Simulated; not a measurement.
System: GdMg3, space group Fm-3m.

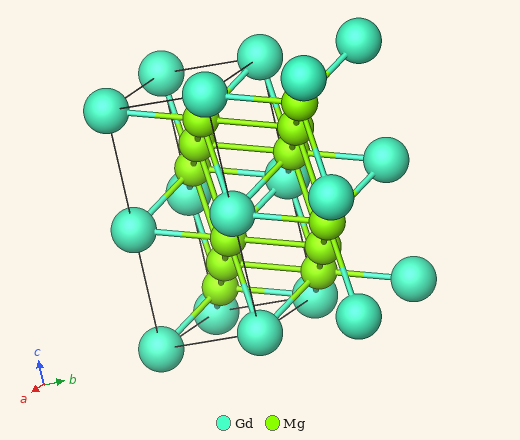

The structure (gadolinium teal, magnesium green). 1×2×1 cells are drawn. Some periodic images of atoms are drawn too.

It takes space group Fm-3m (No. 225, cubic). Conventional cell: a = 7.310 Å, b = 7.310 Å, c = 7.310 Å, α = 90.00°, β = 90.00°, γ = 90.00°. Nearest to Gd lie 8 Mg at 3.17 Å. Mg has 8 Mg at 3.17 Å nearest. Mg has 4 Mg at 3.17 Å and 4 Gd at 3.17 Å nearest. Farther neighbours are not listed.

```
Gd Mg
1.0
     0.00000    3.65500    3.65500
     3.65500    0.00000    3.65500
     7.31000    7.31000    0.00000
Gd Mg
2 6
Direct
  0.00000 0.00000 0.00000
  0.00000 0.00000 0.50000
  0.50000 0.50000 0.25000
  0.50000 0.50000 0.75000
  0.25000 0.25000 0.12500
  0.25000 0.25000 0.62500
  0.75000 0.75000 0.37500
  0.75000 0.75000 0.87500
```

Computed with an electronic-structure code: PBE with U = 6 eV on Gd f; plane-wave spin-polarised DFT, collinear, default PAW files, self-consistent single point. Run with cutoff 420 eV, 10×10×5 k-mesh, Fermi-Dirac occupations, smearing width 0.1 eV, initial order antiferro q=(0,0,1/2) +-, supercell matrix ([1, 0, 0], [0, 1, 0], [0, 0, 2]), start orbitals atoms, starting moments 7 -7 0 0 0 0 0 0 μB. Functional: PBE with U = 6 eV on Gd f. The cell is a database entry; whether it is the phase that this substance takes at low temperature was not checked, so the results belong to this structure alone. The 4f shell is half filled, so it carries no orbital moment to first order.

What does the calculation give for the site moment?

By Hund's rule a half-filled 4f shell holds seven parallel spins, so Gd carries about 7 μB. Opposed moments of equal size cancel, so the cell has no net moment. Symmetry leaves 3 kinds of site among the 8 atoms, and equivalent atoms carry values of equal size. Of the site moment by atom, the largest in size is 7.30 μB, on Gd1.

Site moment by atom:

```csv
atom,site moment (μB)
Gd1,7.30
Gd2,-7.30
Mg3,0.00
Mg4,0.00
Mg5,0.01
Mg6,-0.01
Mg7,-0.01
Mg8,0.01
```

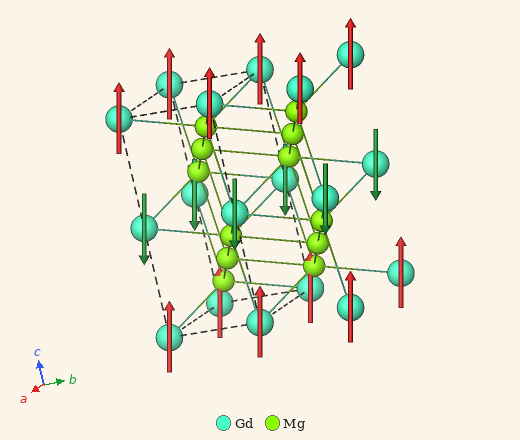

Site moment as arrows, the longest 7.30 μB. Up and down stand for the sign. Arrows give size and sign along the axis of quantisation, drawn up and down the page. The two directions have two colours. 1×2×1 cells are drawn.

Run time: 31 s on 2 threads of Arm Neoverse V2, shared host (SCF, PBE+U, spin-polarised, GdMg3, 8 atoms, k-mesh 10×10×5, cutoff 420 eV).

[Logs and program files are shortened in this print: banners, set-up blocks, solver, clock and traceback lines can be left out without a mark of their own.]

[Logs are printed without paths, hosts, clocks, repeated set-up lines and the standing remarks that a program may print on its own settings, such as how far it seeks lower states.]

[Hosts, paths, dates, database ids (printed as entryN), source tags and the programs' standing remarks are cut or masked in the printed files.]

[Where a cell is said to come from a database of computed structures, the database is the Materials Project.]
